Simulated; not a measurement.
# Formation energy of V_F(2) in YF₃

An F vacancy (V_F(2)) in YF₃ (Pnma), in a supercell of 64 atoms. The total energies were computed with PBEsol. The number in brackets tells inequivalent sites apart, in the order of the run's input. Zero on the horizontal axis is the valence edge.

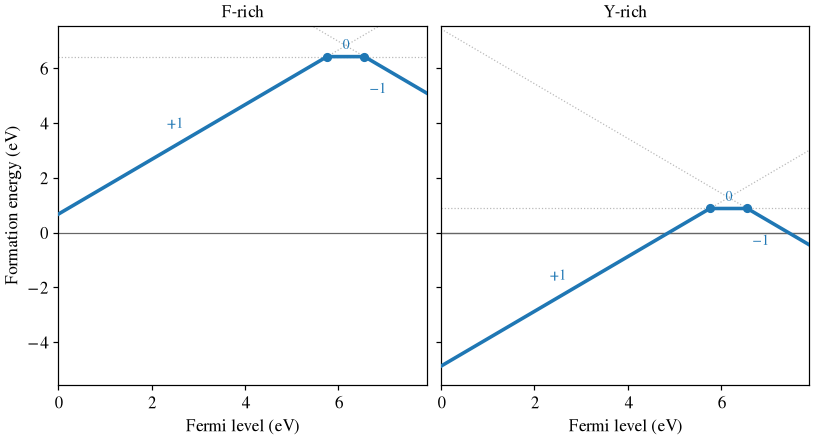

From the valence edge to the conduction edge the lowest charge state goes +1 → 0 → −1. The transition levels are ε(+1/0) = 5.76 eV and ε(0/−1) = 6.56 eV, counted from the valence edge. Going from F-rich to Y-rich conditions lowers all formation energies by 5.55 eV and leaves the transition levels where they are. Dotted lines continue the other charge states. Under Y-rich conditions the energy falls below zero for some positions of the Fermi level, where the crystal would take up the defect by itself. Each limit is set by that element alone; where another compound of these elements is stable, the true range is narrower. Charge states from +1 to −1 were run. The corrections for finite cell size reach 0.27 eV. PBEsol gives a gap of 7.89 eV, probably less than the measured one, and it can misplace deep levels by an eV or more.

Wall times in the study that this comes from, which may hold more runs than are used here, all on 4 threads of Arm Neoverse V2, shared host:

| run | level | formula | atoms | charge | k-mesh | cutoff | runs | wall time |
| --- | --- | --- | --- | --- | --- | --- | --- | --- |
| relaxation of atoms | PBEsol | Y16F47 | 63 | -1 | 1×1×1 | 420 eV | 1 | 73 s |
| relaxation of atoms | PBEsol, spin-polarised | Y16F47 | 63 | 0 | 1×1×1 | 420 eV | 1 | 1.9 min |
| relaxation of atoms | PBEsol | Y16F47 | 63 | +1 | 1×1×1 | 420 eV | 1 | 56 s |
| relaxation of atoms | PBEsol | YF3 | 32 | 0 | 1×1×2 | 420 eV | 1 | 6.4 s |
| SCF and bands | PBEsol | YF3 | 16 | 0 | 5×4×6 | 420 eV | 2 | 47 to 49 s each |
| SCF, from a saved state | PBEsol | Y16F47 | 63 | -1 | 2×2×2 | 420 eV | 1 | 64 s |
| SCF, from a saved state | PBEsol, spin-polarised | Y16F47 | 63 | 0 | 2×2×2 | 420 eV | 2 | 3.3 to 3.5 min each |
| SCF and fields at the nuclei, from a saved state | PBEsol, spin-polarised | Y16F47 | 63 | 0 | 2×2×2 | 420 eV | 1 | 2.1 min |
| SCF, from a saved state | PBEsol | Y16F47 | 63 | +1 | 2×2×2 | 420 eV | 1 | 60 s |
| SCF | PBEsol | YF3 | 32 | 0 | 2×2×4 | 420 eV | 1 | 7.8 s |
| place-levels (post-processing) | PBEsol | Y16F47 | 63 | 0 | – | – | 1 | 0.34 s |

Each time is that of one step. Some steps read the files of earlier runs, which need not all be listed here.
